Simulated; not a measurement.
# TaNi3: parallel and opposed starts

A self-consistent run ends on one state, which hangs on the start. Several orders of TaNi3 are therefore started and their energies compared.

Calculated with an electronic-structure code; PBEsol; plane-wave spin-polarised DFT, collinear, PAW, self-consistent single point; PAW set soft_1.

### 1. The structure

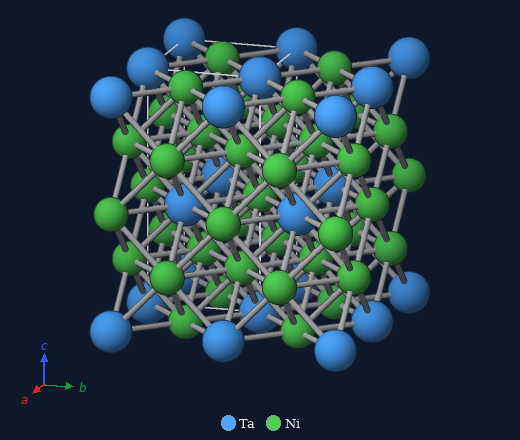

The starting structure, seen slightly off an axis (tantalum blue, nickel green). 2×2×1 cells are drawn. This picture shows the conventional cell, with its axes. Some periodic images of atoms are drawn too.

### 2. Order 1, typed as ferro +++

The first start has every moment pointing the same way.

Input file input.yaml:

```yaml
crystal:
  lattice:
    - [-1.8135, 1.8135, 3.7275]
    - [1.8135, -1.8135, 3.7275]
    - [1.8135, 1.8135, -3.7275]
  atoms:
    - { symbol: Ta, position: [0.0, 0.0, 0.0] }
    - { symbol: Ni, position: [0.75, 0.25, 0.5], spin: 1.0 }
    - { symbol: Ni, position: [0.25, 0.75, 0.5], spin: 1.0 }
    - { symbol: Ni, position: [0.5, 0.5, 0.0], spin: 1.0 }
magnetization:
  spin_polarized: true
kpoints:
  mp_grid: { grid: [16, 16, 16] }
hamiltonian:
  xc: pbesol
  pseudopotentials: { kind: paw, paw: { folder: soft_1 }, xc_functional: pbe }
scf:
  occupations: { method: fermi_dirac, width: 0.1 }
  lower_state_search: "off"
checkpoint:
  write: ground.run
  compress: false
  write_wavefunctions: false
  write_every: 100000
```

Started as:

```console
dft run input.yaml --threads 4 --pin off --max-ram 8192MiB --backend cpu --events-out ev --progress --plain --runs-dir out
```

Numbers of over 12 decimals in the logs are rounded to 6 here.

Output:

```text
Engine: dft, x86_64-unknown-linux-gnu
Pseudopotentials: kind: paw
Pseudopotential: Ta, paw, valence charge 13, recommended cutoff 420 eV (normal), soft_1/Ta.paw
Pseudopotential: Ni, paw, valence charge 18, recommended cutoff 420 eV (normal), soft_1/Ni.paw
Functional definition: PBEsol
  exchange = pbesol_x
  correlation = pbesol_c
Crystal: 4 atoms, lattice volume = 49.036 Å³
Basis set: ecut = 420 eV, 977 PW (Γ)
Bands: 42, of which v1, the nominal top of the filled ones, is band 34 counted from 1 (33 counted from 0)
Symmetry: 16 space group operations
Space group: I4/mmm (ITA 139), of the structure as read, at distance tolerance 3.7e-5 Å
Magnetic group: BNS 139.531 (UNI 1191), of the structure as read, at distance tolerance 3.7e-5 Å
k-points: 349 of 4096
Non-local potential: Ta, projectors of the file, l = 0: 3, l = 1: 2, l = 2: 2, l = 3: 1
Non-local potential: Ni, projectors of the file, l = 0: 3, l = 1: 2, l = 2: 3, l = 3: 1
PAW form: soft (Blöchl's): semilocal exchange-correlation on the pseudo side does not see the compensation charge
PAW frozen core: Ta, regenerated for the run's functional, and the local potential with it (the file was generated under x = pbe(κ = 0.804, μ = 0.219515), c = pbe(β = 0.066725))
PAW frozen core: Ni, regenerated for the run's functional, and the local potential with it (the file was generated under x = pbe(κ = 0.804, μ = 0.219515), c = pbe(β = 0.066725))
PAW one-centre angular grid: Ta, 590 points (default); XC on 64 Gauss nodes
PAW one-centre angular grid: Ni, 590 points (default); XC on 64 Gauss nodes
Initial density: superposition of atomic densities (chi_scale 0.1, normalization cell)
Starting moments: Σ|m| = 3 μB on 3 of 4 sites
Initial wavefunctions: pseudopotential atomic-orbital guess
Functional: x = pbesol(κ = 0.804, μ = 0.123457), c = pbesol(β = 0.046)
SCF iter   1: F=—  HF=-27224.768802 eV  |F-HF|=—  |Δ(HF+E_count)|=         —  Δρ=1.34e-1 (↑6.10e-2 ↓1.34e-1)  dr2=7.50e0  dr2_m=3.72e0  M=0.318 μB ∫|m|=0.758 μB  β_m=0.30  ethr=3.10e-3  ⟨swp⟩=5.2  Hψ=92203  notcnv=0  defer=1
preconditioner: auto → Kerker (q_TF=auto, 2.874 Å⁻¹)  [metal: Δε(μ)=0.002 eV  Ē_g=11.960 eV  σ=0.100 eV  W_gap=0.00  n_scr=14 (ndim 8)  ℏωp=34.0 eV  f_vac=0.000  D(μ)=1.34/eV (n_scr^D=10)]
spin=Collinear: Kerker preconditioning applied to the charge; magnetization (m = ρ↑ − ρ↓) channel mixes plain (no charge-response kernel on spin).
SCF iter   2: F=—  HF=-27224.165846 eV  |F-HF|=—  |Δ(HF+E_count)|=   6.03e-1  Δρ=8.50e-2 (↑8.50e-2 ↓4.91e-2)  dr2=1.41e0  dr2_m=1.78e0  M=0.353 μB ∫|m|=0.776 μB  β_m=0.30  ethr=3.10e-3  ⟨swp⟩=3.0  Hψ=49076  notcnv=0  defer=942
SCF iter   3: F=—  HF=-27223.993341 eV  |F-HF|=—  |Δ(HF+E_count)|=   1.73e-1  Δρ=5.64e-2 (↑5.01e-2 ↓5.64e-2)  dr2=1.04e0  dr2_m=1.16e0  M=0.239 μB ∫|m|=0.616 μB  β_m=0.30  ethr=2.10e-3  ⟨swp⟩=2.4  Hψ=42624  notcnv=0  defer=881
SCF iter   4: F=—  HF=-27223.832175 eV  |F-HF|=—  |Δ(HF+E_count)|=   1.61e-1  Δρ=4.73e-2 (↑4.73e-2 ↓2.98e-2)  dr2=3.92e-1  dr2_m=5.90e-1  M=0.247 μB ∫|m|=0.590 μB  β_m=0.30  ethr=1.55e-3  ⟨swp⟩=3.1  Hψ=52569  notcnv=0  defer=710
SCF iter   5: F=—  HF=-27223.847595 eV  |F-HF|=—  |Δ(HF+E_count)|=   1.54e-2  Δρ=3.56e-2 (↑3.56e-2 ↓2.38e-2)  dr2=7.50e-2  dr2_m=3.92e-1  M=0.183 μB ∫|m|=0.486 μB  β_m=0.30  ethr=5.86e-4  ⟨swp⟩=2.1  Hψ=34935  notcnv=0  defer=646
SCF iter   6: F=—  HF=-27223.864762 eV  |F-HF|=—  |Δ(HF+E_count)|=   1.72e-2  Δρ=2.55e-2 (↑2.55e-2 ↓2.27e-2)  dr2=5.31e-3  dr2_m=2.59e-1  M=0.135 μB ∫|m|=0.399 μB  β_m=0.30  ethr=1.12e-4  ⟨swp⟩=1.5  Hψ=30498  notcnv=0  defer=641
SCF iter   7: F=—  HF=-27223.877876 eV  |F-HF|=—  |Δ(HF+E_count)|=   1.31e-2  Δρ=1.98e-2 (↑1.98e-2 ↓1.86e-2)  dr2=3.31e-3  dr2_m=1.65e-1  M=0.107 μB ∫|m|=0.335 μB  β_m=0.30  ethr=7.92e-6  ⟨swp⟩=2.2  Hψ=46797  notcnv=0  defer=640
SCF iter   8: F=—  HF=-27223.886964 eV  |F-HF|=—  |Δ(HF+E_count)|=   9.09e-3  Δρ=1.68e-2 (↑1.42e-2 ↓1.68e-2)  dr2=2.52e-3  dr2_m=1.08e-1  M=0.081 μB ∫|m|=0.278 μB  β_m=0.30  ethr=4.94e-6  ⟨swp⟩=2.2  Hψ=40085  notcnv=0  defer=635
Mixer restart at iter 8: flushing history
spin-set hold released at iteration 8 (site moments contracting): the magnetisation degrees of freedom join the quasi-Newton model from the next iteration; the mixer history was flushed
SCF iter   9: F=—  HF=-27223.893107 eV  |F-HF|=—  |Δ(HF+E_count)|=   6.14e-3  Δρ=1.27e-2 (↑1.22e-2 ↓1.27e-2)  dr2=1.83e-4  dr2_m=6.96e-2  M=0.065 μB ∫|m|=0.233 μB  β_m=0.57  ethr=3.76e-6  ⟨swp⟩=1.6  Hψ=34543  notcnv=0  defer=603
[...]
SCF iter  11: F=—  HF=-27223.904609 eV  |F-HF|=—  |Δ(HF+E_count)|=   7.29e-3  Δρ=1.68e-3 (↑1.61e-3 ↓1.68e-3)  dr2=3.30e-3  dr2_m=1.83e-4  M=-0.002 μB ∫|m|=0.033 μB  β_m=0.37  ethr=2.74e-7  ⟨swp⟩=3.1  Hψ=70722  notcnv=0  defer=576
SCF iter  12: F=—  HF=-27223.904505 eV  |F-HF|=—  |Δ(HF+E_count)|=   1.03e-4  Δρ=9.63e-4 (↑9.63e-4 ↓5.07e-4)  dr2=4.20e-4  dr2_m=1.17e-4  M=-0.003 μB ∫|m|=0.027 μB  β_m=0.43  ethr=2.74e-7  ⟨swp⟩=2.0  Hψ=52273  notcnv=0  defer=571
SCF iter  13: F=—  HF=-27223.904612 eV  |F-HF|=—  |Δ(HF+E_count)|=   1.07e-4  Δρ=6.44e-4 (↑6.44e-4 ↓3.29e-4)  dr2=1.79e-4  dr2_m=5.59e-5  M=-0.002 μB ∫|m|=0.019 μB  β_m=0.72  ethr=2.74e-7  ⟨swp⟩=2.2  Hψ=38957  notcnv=0  defer=571
SCF iter  14: F=—  HF=-27223.904715 eV  |F-HF|=—  |Δ(HF+E_count)|=   1.03e-4  Δρ=1.79e-4 (↑1.79e-4 ↓1.41e-4)  dr2=3.19e-5  dr2_m=1.27e-6  M=-0.000 μB ∫|m|=0.003 μB  β_m=0.75  ethr=2.67e-7  ⟨swp⟩=2.0  Hψ=39426  notcnv=0  defer=571
SCF iter  15: F=—  HF=-27223.904759 eV  |F-HF|=—  |Δ(HF+E_count)|=   4.36e-5  Δρ=7.84e-5 (↑4.18e-5 ↓7.84e-5)  dr2=4.52e-6  dr2_m=3.28e-7  M=-0.000 μB ∫|m|=0.001 μB  β_m=0.87  ethr=4.77e-8  ⟨swp⟩=2.2  Hψ=37791  notcnv=0  defer=572
SCF iter  16: F=—  HF=-27223.904759 eV  |F-HF|=—  |Δ(HF+E_count)|=   8.58e-8  Δρ=1.81e-5 (↑1.81e-5 ↓9.28e-6)  dr2=1.42e-7  dr2_m=4.73e-8  M=-0.000 μB ∫|m|=0.000 μB  β_m=0.94  ethr=6.74e-9  ⟨swp⟩=1.2  Hψ=29359  notcnv=0  defer=572
SCF iter  17: F=—  HF=-27223.904759 eV  |F-HF|=—  |Δ(HF+E_count)|=   1.87e-8  Δρ=1.24e-5 (↑1.24e-5 ↓1.01e-5)  dr2=1.72e-7  dr2_m=4.22e-9  M=-0.000 μB ∫|m|=0.000 μB  β_m=0.97  ethr=1.49e-10  ⟨swp⟩=3.0  Hψ=73539  notcnv=0
iter 18 did not close the SCF: its close was put off for a magnetic moment that had not settled (scf_convergence_deferred on its scf_iter line)
SCF iter  18: F=-27223.904759 eV  HF=-27223.904759 eV  |F-HF|=9.09e-9  |Δ(HF+E_count)|=   1.26e-8  Δρ=3.25e-6 (↑2.05e-6 ↓3.25e-6)  dr2=9.64e-9  dr2_m=2.17e-10  M=0.000 μB ∫|m|=0.000 μB  β_m=0.93  ethr=1.49e-10  ⟨swp⟩=1.3  Hψ=61654  notcnv=0
SCF iter  19: F=-27223.904759 eV  HF=-27223.904759 eV  |F-HF|=1.21e-9  |Δ(HF+E_count)|=  6.11e-10  Δρ=1.04e-6 (↑7.08e-7 ↓1.04e-6)  dr2=1.10e-9  dr2_m=1.59e-11  M=0.000 μB ∫|m|=0.000 μB  ethr=1.44e-11  ⟨swp⟩=2.0  Hψ=63964  notcnv=0
WARN: the starting moments were not kept: the SCF closed with an absolute magnetisation of 4.9e-6 μB, where they sum to 3 μB in size (3 sites). That is at most 0.1 of that sum. Measured as dr2_m measures the in/out step, that magnetisation stands 1.4e-11 eV from none, at or under the dr2_threshold of 1.0e-7 eV: it is no larger than a step whose dr2_m would equal this threshold. The system may hold no moment; this SCF [...]
SCF 1 converged in 19 iterations: F = -27223.904759 eV  dr2 = 1.10e-9
  greatest PAW one-centre occupation: 1.001 electrons in one spin orbital (limit 2), on the Ni atom at site 3 (counted from 0), in its partial waves of l = 1
SCF converged after 19 iterations
Magnetization: 0.0000 μB (33.5000 up, 33.5000 down)
Absolute magnetization: 0.0000 μB (∫|ρ↑−ρ↓|, with the PAW one-centre terms)
Spin contamination: 0.0000 ħ² per cell (⟨S²⟩ above its minimum at these occupations)
Per-site moments (μB) at R_I (Å): [(-2.2159539731257507e-7, 1.057929), (1.1522763331673498e-6, 1.057929), (1.1522763329315025e-6, 1.057929), (-8.018004960786188e-7, 1.057929)]
Free energy (F): -27223.904759 eV
Harris-Foulkes:  -27223.904759 eV  (|F-HF|=1.21e-9)
Internal energy: -27223.850323 eV  (E = F + TS)
E sigma→0 (E₀):  -27223.877541 eV
Entropy (-TS):   -0.054435 eV (-13.609 meV/atom)
Fermi energy:    18.972596 eV
--- Per-component energies (eV) ---
  E_band       = -925.744809
  E_kinetic    = 1415.743435
  E_local      = -9331.560483  (includes V_loc(G=0)·N_el)
  E_nonlocal   = -356.625834
  E_hartree    = 4955.710159
  E_xc         = -656.849311
  E_vxc        = -671.629564  (∫ρ·V_xc dr)
  E_paw        = -13045.606423  (= ΣΔE_a)
  E_vpaw       = -1893.094768  (= ΣTr[D̂ρ^β])
  E_aug_tail   = 0.002761  (compensation charges beyond the density's cutoff)
  E_ewald      = -10205.470208
  E_core_change = 0.805581  (= ΣΔE_core)
  E_smearing   = -0.054435  (= −TS)
  E_closure    = 0.000000  (closes the sum)
  Σ components = -27223.904759   (vs F -27223.904759, Δ=0.00e0)
```

The job ended after 48 s (4 threads of Intel Xeon Platinum 8259CL at 2.50GHz (Skylake/Cascade Lake), shared host; peak memory 1.1 GiB).

The site moment vanishes on all atoms.

The run ends non-magnetic by the rule used here (no moment over 0.15 μB; the largest is 0.000).

### 3. Order 2, typed as ferri +−+

Opposed moments come next; the k mesh has the same density, so that energies compare.

input.yaml, as its differences from that of step 2:

```diff
@@ -8,3 +8,3 @@
     - { symbol: Ni, position: [0.75, 0.25, 0.5], spin: 1.0 }
-    - { symbol: Ni, position: [0.25, 0.75, 0.5], spin: 1.0 }
+    - { symbol: Ni, position: [0.25, 0.75, 0.5], spin: -1.0 }
     - { symbol: Ni, position: [0.5, 0.5, 0.0], spin: 1.0 }
```

Output:

```text
[...]
Crystal: 4 atoms, lattice volume = 49.036 Å³
Basis set: ecut = 420 eV, 977 PW (Γ)
Bands: 42, of which v1, the nominal top of the filled ones, is band 34 counted from 1 (33 counted from 0)
Symmetry: 8 space group operations
[...]
k-points: 349 of 4096 (time reversal used)
[...]
Starting moments: Σ|m| = 3 μB on 3 of 4 sites
[...]
SCF iter   1: F=—  HF=-27224.836871 eV  |F-HF|=—  |Δ(HF+E_count)|=         —  Δρ=1.09e-1 (↑8.27e-2 ↓1.09e-1)  dr2=7.35e0  dr2_m=3.04e0  M=0.126 μB ∫|m|=0.807 μB  β_m=0.30  ethr=3.10e-3  ⟨swp⟩=5.2  Hψ=92859  notcnv=0  defer=18
[...]
SCF iter  22: F=-27223.904759 eV  HF=-27223.904759 eV  |F-HF|=1.87e-9  |Δ(HF+E_count)|=  8.37e-11  Δρ=1.37e-6 (↑9.08e-7 ↓1.37e-6)  dr2=1.83e-9  dr2_m=2.70e-11  M=-0.000 μB ∫|m|=0.000 μB  ethr=3.15e-12  ⟨swp⟩=1.2  Hψ=61104  notcnv=0
[...]
SCF 1 converged in 22 iterations: F = -27223.904759 eV  dr2 = 1.83e-9
[...]
SCF converged after 22 iterations
Magnetization: -0.0000 μB (33.5000 up, 33.5000 down)
Absolute magnetization: 0.0000 μB (∫|ρ↑−ρ↓|, with the PAW one-centre terms)
[...]
Per-site moments (μB) at R_I (Å): [(2.8986619442417276e-7, 1.057929), (-1.4857567330554973e-6, 1.057929), (1.4456800675092953e-6, 1.057929), (-9.040224278353944e-7, 1.057929)]
Free energy (F): -27223.904759 eV
[...]
Internal energy: -27223.850323 eV  (E = F + TS)
E sigma→0 (E₀):  -27223.877541 eV
Entropy (-TS):   -0.054436 eV (-13.609 meV/atom)
Fermi energy:    18.972598 eV
[...]
```

The job ended after 71 s (4 threads; peak memory 1.3 GiB; 4.6 min of CPU time).

The site moment vanishes on all atoms.

The run ends non-magnetic by the rule used here (no moment over 0.15 μB; the largest is 0.000).

### 4. Summary of results

| Item | Value |
| --- | --- |
| lowest state found | non-magnetic |
| starts that kept a moment | 0 of 2 |

None of the 2 starts keeps a moment, so these runs find no magnetism at this level; orders in larger cells may still exist. The runs' energies spread over under 0.001 meV an atom.

What this leaves open: Only free energies at a smearing of 0.1 eV are compared; with states at the Fermi level the differences shift at zero width. Only 1 distinct end states were reached, which is no proof of the ground state: further patterns and wavevectors are not in the ranking. The cell is a database entry; whether it is the phase that this substance takes at low temperature was not checked, so the results belong to this structure alone. The program's own search for lower states was off in the run that this rests on.

[Logs and program files are shortened in this print: banners, set-up blocks, solver, clock and traceback lines can be left out without a mark of their own.]

[Logs are printed without paths, hosts, clocks, repeated set-up lines and the standing remarks that a program may print on its own settings, such as how far it seeks lower states.]

[Hosts, paths, dates, database ids (printed as entryN), source tags and the programs' standing remarks are cut or masked in the printed files.]

[Where a cell is said to come from a database of computed structures, the database is the Materials Project.]
